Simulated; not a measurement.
# Sr_Zn (+1) in a 54-atom cell of ZnS (F-43m), part 2 of 2

How does the lattice of ZnS (F-43m) respond to Sr_Zn at charge +1, and which states lie at the filling edge? The model is a cell of 54 host atoms with 1 Zn taken out and 1 Sr put in.

Plane-wave PAW DFT, r2SCAN; relaxation and single points of a defect supercell at fixed charge in a uniform background.

So far: Starting point; Relaxing the atoms, r2SCAN.

## (2) Relaxing the atoms, r2SCAN (continued)

Level of this step: plane-wave PAW DFT, r2SCAN; relaxation of all atoms of a defect supercell at fixed charge in a uniform background; PAW set soft_1.

Relaxation path:

| step | energy less that of the first step (eV) | largest force component (eV/Å) |
| --- | --- | --- |
| 1 | 0.0000 | 3.7041 |
| 2 | -2.9481 | 1.4999 |
| 3 | -3.9603 | 0.1461 |
| 4 | -3.9377 | 0.4845 |
| 5 | -3.9996 | 0.0419 |
| 6 | -4.0047 | 0.0457 |
| 7 | -4.0117 | 0.0521 |
| 8 | -4.0153 | 0.0520 |
| 9 | -4.0185 | 0.0443 |
| 10 | -4.0197 | 0.0199 |
| 11 | -4.0197 | 0.0199 |
| 12 | -4.0201 | 0.0133 |
| 13 | -4.0210 | 0.0255 |
| 14 | -4.0180 | 0.1237 |
| 15 | -4.0278 | 0.0483 |
| 16 | -4.0301 | 0.0742 |
| 17 | -4.0357 | 0.0348 |
| 18 | -4.0372 | 0.0189 |
| 19 | -4.0378 | 0.0169 |

Relaxation steps 4, 14 were tried and not accepted.

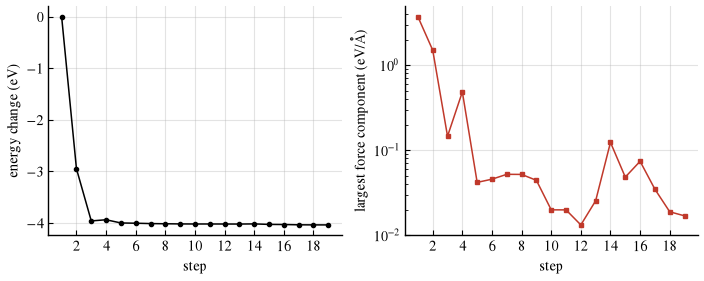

Energy and largest force along the relaxation.

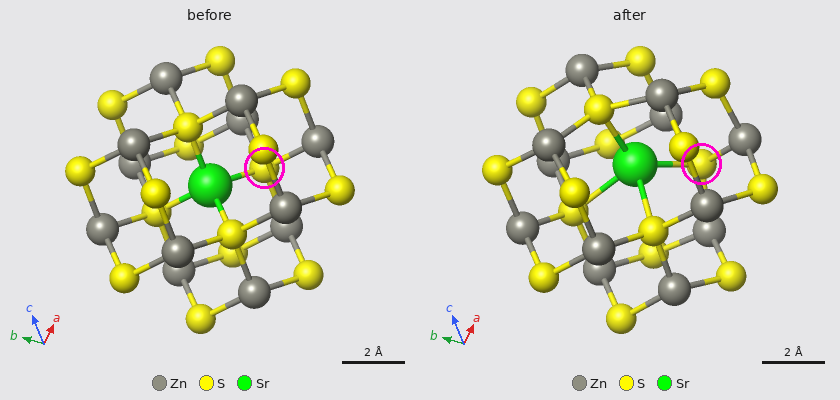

Before and after: the atoms that start within 5 Å of the centre. S40, which moves most, is ringed if it is among them.

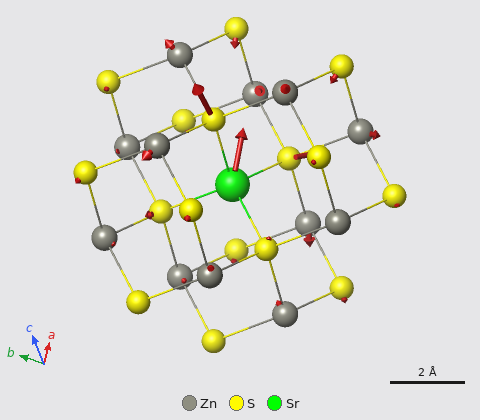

Displacements in the relaxation from the typed sites near the centre, exaggerated, the mean shift taken out; the longest in the cell stands for 0.67 Å.

The atoms that moved most (Å, from the sites as typed, ahead of the random displacement, the mean shift of all atoms taken out):

| atom | dx | dy | dz | length |
| --- | --- | --- | --- | --- |
| S40 | -0.435 | 0.275 | 0.434 | 0.673 |
| S24 | 0.433 | 0.274 | -0.435 | 0.672 |
| Sr47 | 0.112 | 0.619 | 0.112 | 0.639 |
| Zn25 | 0.087 | -0.173 | -0.105 | 0.220 |
| Zn9 | -0.105 | -0.172 | 0.087 | 0.220 |
| Zn11 | -0.059 | 0.066 | 0.167 | 0.189 |
| Zn43 | 0.166 | 0.064 | -0.059 | 0.187 |
| Zn5 | -0.156 | 0.027 | 0.034 | 0.162 |

The largest force component ends at 0.0169 eV/Å, within the tolerance of 0.02 eV/Å. The energy fell by 4.04 eV, counted from the randomly displaced start.

Neighbours of Sr47 at the end:

| atom | distance (Å) |
| --- | --- |
| S24 | 2.716 |
| S40 | 2.717 |
| S28 | 2.758 |
| S22 | 2.811 |
| Zn43 | 3.488 |
| Zn11 | 3.490 |
| Zn37 | 3.634 |
| Zn5 | 3.634 |
| S42 | 3.687 |

## (3) Single point on the relaxed structure

Defect states can disperse in a cell of this size, so the energy is taken again at a 2×2×2 shifted mesh, on the relaxed structure. This run also reports how far each state near the gap is spread, and the spin density at the nuclei.

The sampling is now a 2×2×2 shifted mesh.

qp1_M1.point/input.yaml

```yaml
crystal:
  checkpoint: "../qp1_M1.relax.run"
  host: checkpoint
total_charge: 1
basis:
  ecutwfc: 500
  xc_grid: 2
hamiltonian:
  xc: r2scan
  pseudopotentials: { kind: paw, paw: { folder: soft_1 } }
kpoints:
  mp_grid: { grid: [2, 2, 2], shift: [0.5, 0.5, 0.5] }
magnetization:
  spin_polarized: true
  initial_magnetization: 1
  spin_locking: { lock_magnetization: hard }
scf:
  occupations: { method: fermi_dirac, width: 0.01 }
  max_iter: 80
output:
  forces: true
  eigenvalues: true
  charged_corrections:
    epsilon: 6.09
    static_epsilon: 9.21
    defect_position: [0.666667, 0.333333, 0.666667]
  eigenstates: { localisation: true }
  populations: true
  efg: {}
checkpoint:
  read: "../qp1_M1.relax.run"
  write: "../qp1_M1.point.run"
  compress: false
  write_wavefunctions: false
  write_every: 100000
```

Command:

```console
$ dft run input.yaml --threads 4 --pin off --max-ram 15073MiB --backend cpu --events-out ev --progress --plain --runs-dir out
```

Numbers of over 12 decimals in the logs are rounded to 6 here.

Output:

```text
[...]
crystal.checkpoint: the structure is that of <dir>, a `relax` run, at its step 19: its result, under r2scan at a charge of 1 e; 54 atoms read, 0 with a starting moment; crystal.structure_sha256 for this input is
Sr: output.efg is read without spin–orbit coupling, which moves field gradients at and beside such atoms by some per cent and up to a factor of two; PAW files take it under magnetization.noncollinear and magnetization.spin_orbit
[...]
Crystal: 54 atoms, lattice volume = 1057.178 Å³
Basis set: ecut = 500 eV, 26813 PW (Γ), exchange–correlation on 180×180×180 points (8 copies of the dense FFT grid, shifted against one another)
Bands: 296, of which v1, the nominal top of the filled ones, is band 242 counted from 1 (241 counted from 0)
Symmetry: 1 space group operations
[...]
k-points: 4 of 8 (time reversal used)
[...]
Stability of the state it starts from, as read at its close in the collinear treatment: not read, because the mixer in use, unlike msr1, does not test its closes by its own steps (another_mixer); its run was given moments
Starting moments: Σ|m| = 1 μB on 54 of 54 sites; this step starts from the density that it was given
[...]
SCF iter  14: F=-114539.135785 eV  HF=-114539.135785 eV  |F-HF|=4.63e-9  |Δ(HF+E_count)|=   3.26e-9  Δρ=6.58e-7 (↑5.85e-7 ↓6.58e-7)  dr2=1.35e-8  dr2_τ=1.72e-10  dr2_m=1.58e-10  M=1.000 μB ∫|m|=1.135 μB  ethr=2.07e-11  ⟨swp⟩=3.5  Hψ=6571  notcnv=0
SCF 1 converged in 14 iterations: F = -114539.135785 eV  dr2 = 1.35e-8
[...]
this state was not tested for a lower state beside it, because the mixer in use, unlike msr1, does not test its closes by its own steps (another_mixer; see scf.mixing.algorithm and scf.lower_state_search)
SCF converged after 14 iterations
Magnetization: 1.0000 μB (242.0000 up, 241.0000 down)
Absolute magnetization: 1.1391 μB (∫|ρ↑−ρ↓|, with the PAW one-centre terms)
[...]
Per-site moments (μB) at R_I (Å): [(0.00133089, 0.961238), (0.157884, 0.966192), (0.00120209, 0.960798), [... 51 left out ...]
Free energy (F): -114539.135785 eV
[...]
Internal energy: -114539.131153 eV  (E = F + TS)
E sigma→0 (E₀):  -114539.133469 eV
Entropy (-TS):   -0.004633 eV (-0.086 meV/atom)
Fermi energy:    5.710030 (↑ 7.302147, ↓ 5.702675) eV
[...]
--- Forces (eV/Å), atoms counted from 1 ---
  atom   1  Zn     0.02127951     0.00798164     0.02474595
  atom   2  S     -0.01318304    -0.01334560    -0.02801144
  [... 19 atoms left out ...]
  atom  22  S      0.00788159    -0.04139512     0.00504194
  [... 1 atom left out ...]
  atom  24  S     -0.03988388    -0.00644070    -0.01035457
  [... 3 atoms left out ...]
  atom  28  S      0.00556202    -0.06870181     0.00405133
  atom  29  Zn     0.00127856     0.03694500     0.01675358
  [... 5 atoms left out ...]
  atom  35  Zn     0.01969368     0.03536780    -0.00465959
  [... 4 atoms left out ...]
  atom  40  S     -0.01253723    -0.00820186    -0.04443542
  atom  41  Zn     0.02093932     0.03551970     0.02345459
  [... 3 atoms left out ...]
  atom  45  Zn     0.01234851     0.03584296     0.00684105
  [... 1 atom left out ...]
  atom  47  Sr    -0.03015871    -0.09358179    -0.01954018
  [... 3 atoms left out ...]
  atom  51  Zn    -0.01157766     0.03707507     0.02317597
  [... 3 atoms left out ...]
  max |Σ_I F_I| component: 5.79e-4 eV/Å
--- PAW observables at the nuclei: V_zz in 10²¹ V/m², potentials from the cell's mean, atoms counted from 1 ---
  [... 42 lines on atoms farther from the defect left out ...]
  atom  22  S  V_zz =    -7.079819   η = 0.0476   by run symmetry: allowed
            electrostatic potential = -1633.379193 V   contact ρ = 19865.269550 e/Å³   contact ρ_s (e/Å³): all electrons +0.010387, valence +0.008181
  [... 2 lines on atoms farther from the defect left out ...]
  atom  24  S  V_zz =    -6.648861   η = 0.1724   by run symmetry: allowed
[...]
atom  28  S  V_zz =    -7.622363   η = 0.0638   by run symmetry: allowed
[...]
atom  29  Zn V_zz =    +1.170429   η = 0.8903   by run symmetry: allowed
[...]
atom  35  Zn V_zz =    -1.324529   η = 0.7149   by run symmetry: allowed
[...]
atom  40  S  V_zz =    -6.639882   η = 0.1747   by run symmetry: allowed
[...]
atom  41  Zn V_zz =    -1.298418   η = 0.7207   by run symmetry: allowed
[...]
atom  45  Zn V_zz =    +1.197474   η = 0.8897   by run symmetry: allowed
[...]
atom  47  Sr V_zz =    -6.572532   η = 0.6845   by run symmetry: allowed
[...]
atom  51  Zn V_zz =    -1.333003   η = 0.7585   by run symmetry: allowed
[...]
--- Charged-cell corrections in eV (Makov–Payne, q = +1.000 e, ε = 6.090 of the electrons, 9.210 with the ions) ---
[...]
E_corr1          = +0.335193  (monopole, q²α_M/2εL)
  F Makov-Payne    = n/a  (the rows are of the electrons' constant alone; dft place-levels tells what screens the charge)
[...]
--- Band table (eV; the first three rows and the last of 8) ---
[...]
[... further k-points left out ...]
--- Löwdin populations: 54 sites ---
  site symbol       q [e]    m [muB]
     0     Zn     10.6722     0.0001
     1      S      6.9907     0.2379
  [... 19 atoms left out ...]
    21      S      7.1629     0.0113
  [... 1 atom left out ...]
    23      S      7.1049     0.1780
  [... 3 atoms left out ...]
    27      S      7.1674     0.0256
    28     Zn     10.6664     0.0004
  [... 5 atoms left out ...]
    34     Zn     10.6639     0.0007
  [... 4 atoms left out ...]
    39      S      7.1051     0.1780
    40     Zn     10.6691     0.0003
  [... 3 atoms left out ...]
    44     Zn     10.6664     0.0004
  [... 1 atom left out ...]
    46     Sr      8.3970     0.0036
  [... 3 atoms left out ...]
    50     Zn     10.6640     0.0007
  [... 3 atoms left out ...]
  spilling = 0.010692 (of n_electrons = 483.000000)
```

Run time: 8.7 min. Hardware: 4 threads of Arm Neoverse V1, shared host; peak memory 8.1 GiB; 32 min of CPU time.

Under r2SCAN at a 2×2×2 shifted mesh the largest force component on this structure is 0.09 eV/Å.

From eigenstates.tsv, first k-point; energies on the run's zero. The participation number counts the atoms that a state is spread over, of 54; bands count from 0.

| spin | band | energy (eV) | occupation | participation | largest share on | share |
| --- | --- | --- | --- | --- | --- | --- |
| down | 235 | 5.192 | 1.00 | 29.2 | S32 | 0.07 |
| down | 236 | 5.234 | 1.00 | 36.5 | S30 | 0.05 |
| down | 237 | 5.252 | 1.00 | 27.1 | S22 | 0.12 |
| down | 238 | 5.325 | 1.00 | 32.7 | S28 | 0.09 |
| down | 239 | 5.556 | 1.00 | 30.7 | S40 | 0.06 |
| down | 240 | 5.704 | 0.46 | 39.9 | S28 | 0.05 |
| down | 241 | 5.933 | 0.00 | 10.1 | S2 | 0.18 |
| down | 242 | 8.907 | 0.00 | 51.5 | Zn1 | 0.03 |
| down | 243 | 9.633 | 0.00 | 45.6 | Zn1 | 0.04 |
| down | 244 | 9.742 | 0.00 | 43.3 | Zn21 | 0.04 |
| down | 245 | 9.823 | 0.00 | 39.3 | Zn13 | 0.05 |
| up | 236 | 5.182 | 1.00 | 31.9 | S8 | 0.06 |
| up | 237 | 5.233 | 1.00 | 28.3 | S22 | 0.11 |
| up | 238 | 5.282 | 1.00 | 33.9 | S28 | 0.09 |
| up | 239 | 5.413 | 1.00 | 18.9 | S40 | 0.12 |
| up | 240 | 5.669 | 1.00 | 40.0 | S34 | 0.04 |
| up | 241 | 5.710 | 1.00 | 36.0 | S2 | 0.06 |
| up | 242 | 8.894 | 0.00 | 51.6 | Zn1 | 0.03 |
| up | 243 | 9.630 | 0.00 | 45.5 | Zn1 | 0.04 |
| up | 244 | 9.733 | 0.00 | 43.5 | Zn21 | 0.04 |
| up | 245 | 9.801 | 0.00 | 38.1 | Zn9 | 0.05 |
| up | 246 | 9.893 | 0.00 | 38.1 | Zn37 | 0.05 |

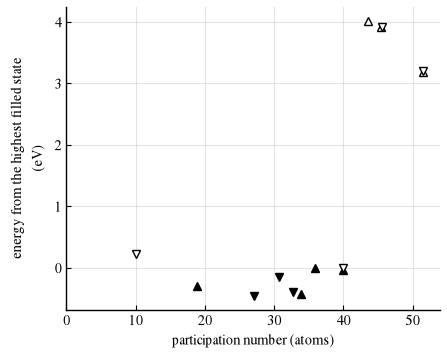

States next to the filling edge at the first k-point: energy against spread. Filled marks are occupied, open marks empty; triangles up and down are the spins.

Valence electrons by atom (Löwdin), nearest atoms first, with the excess over far atoms of the same element, which can also hold differences between inequivalent host sites (the log counts sites from 0):

| atom | distance from the centre (Å) | electrons | excess |
| --- | --- | --- | --- |
| Sr47 | 0.64 | 8.397 | - |
| S22 | 2.30 | 7.163 | 0.060 |
| S28 | 2.47 | 7.167 | 0.064 |
| S24 | 2.99 | 7.105 | 0.002 |
| S40 | 3.00 | 7.105 | 0.002 |
| Zn29 | 3.73 | 10.666 | -0.004 |
| Zn45 | 3.73 | 10.666 | -0.004 |
| Zn35 | 3.79 | 10.664 | -0.007 |

The largest moments in the atoms' spheres: S2 0.16, S24 0.12, S40 0.12, S16 0.02, S32 0.02, S54 0.02 μB.

Contact couplings A = (2/3) μ0 ge μB gN μN ρs / (2S h), for each element's most abundant magnetic isotope:

| atom | isotope | distance from the centre (Å) | contact spin density (e/Å³) | A (MHz) |
| --- | --- | --- | --- | --- |
| S24 | 33S | 2.99 | 0.613 | 31.2 |
| S40 | 33S | 3.00 | 0.612 | 31.2 |
| S2 | 33S | 5.88 | 0.427 | 21.7 |
| Zn9 | 67Zn | 3.95 | -0.272 | -11.3 |
| Zn25 | 67Zn | 3.95 | -0.271 | -11.3 |
| Zn21 | 67Zn | 6.58 | -0.191 | -7.9 |
| Zn27 | 67Zn | 6.58 | -0.181 | -7.5 |
| Zn5 | 67Zn | 3.94 | -0.159 | -6.6 |
| Zn37 | 67Zn | 3.94 | -0.159 | -6.6 |
| Zn43 | 67Zn | 3.97 | -0.149 | -6.2 |

From the caveats of place-levels on the r2SCAN run of this state at a 2×2×2 shifted mesh, each cut to its opening words:

- charge +1 (1 μB): it parts from the run at its places by a charge that spreads by about 3.1 Å along one vector (1.6 Å or more is wide), by its potential at epsilon 6.09, taken [...]
- charge +1 (1 μB): a band-filling correction moves a carrier to the host's band edge, which changes its energy by -0.077 eV
- charge +1 (1 μB): the far atoms show a dipole or second moment of the defect's charge, for which the correction takes or leaves out 0.074 eV: further moments aren't read, and [...]
- charge +1 (1 μB): its moments are held at its close (magnetization.spin_locking), by a field of 0.004 eV a Bohr magneton, and its energy and levels are of the state that this [...]
- charge +1 (1 μB): flagged: stability check not made

## (4) Summary of results

| Property | Result |
| --- | --- |
| charge | +1 |
| total moment | 1.00 μB, locked in the input |
| energy gained in the first finished relaxation of this state as set up | 4.04 eV, from the randomly displaced start |
| largest displacement from the ideal sites | 0.67 Å |
| neighbours of Sr47 | S 2.72, S 2.72, S 2.76, S 2.81, Zn 3.49, Zn 3.49 Å |
| move of Sr47 off its site | 0.64 Å |
| states at the filling edge | filled in part |
| largest moment in an atom's sphere | 0.16 μB on S2 |

At charge +1 the cell relaxes by 4.04 eV from its start (a figure that depends in part on that start) in its first finished relaxation; after the last one (r2SCAN) atoms stand up to 0.67 Å from the ideal sites. place-levels (r2SCAN) holds charge +1 at 1 μB, and puts (+1/0) at -0.16 eV (with band filling) above the valence top, with a gap of 2.70 eV. The energy fell by 4.038 eV from the randomly displaced start; against the sites as typed, S40 ends farthest off, by 0.67 Å, once the mean shift is taken out. Sr47 ends 0.64 Å from where it was put, so the defect's name tells the start alone. Against a neutral run at the same places, place-levels reads the difference in charge as wide (3.10 Å where it is widest against the cell, wide from 1.62 Å); the carrier so read can be that of either run. Under r2SCAN at a 2×2×2 shifted mesh, some levels at the filling edge are filled in part, under a smearing of 0.01 eV. Under r2SCAN at a 2×2×2 shifted mesh, the place-levels run that reads this state adds a band-filling term of -0.08 eV, which it does where it finds carriers beyond a band edge of the host. Limits: r2SCAN makes the gap too small and tends to spread out bound carriers.

[Logs are printed without paths, hosts, clocks, repeated set-up lines and the standing remarks that a program may print on its own settings, such as how far it seeks lower states.]

[Hosts, paths, dates, database ids (printed as entryN), source tags and the programs' standing remarks are cut or masked in the printed files.]

[A defect's name tells the site on which it was built; relaxed atoms can leave that site.]

[For some hosts the program warned that the k-mesh of the response run may be too coarse for force constants and the static dielectric constant; such warnings are not shown here.]
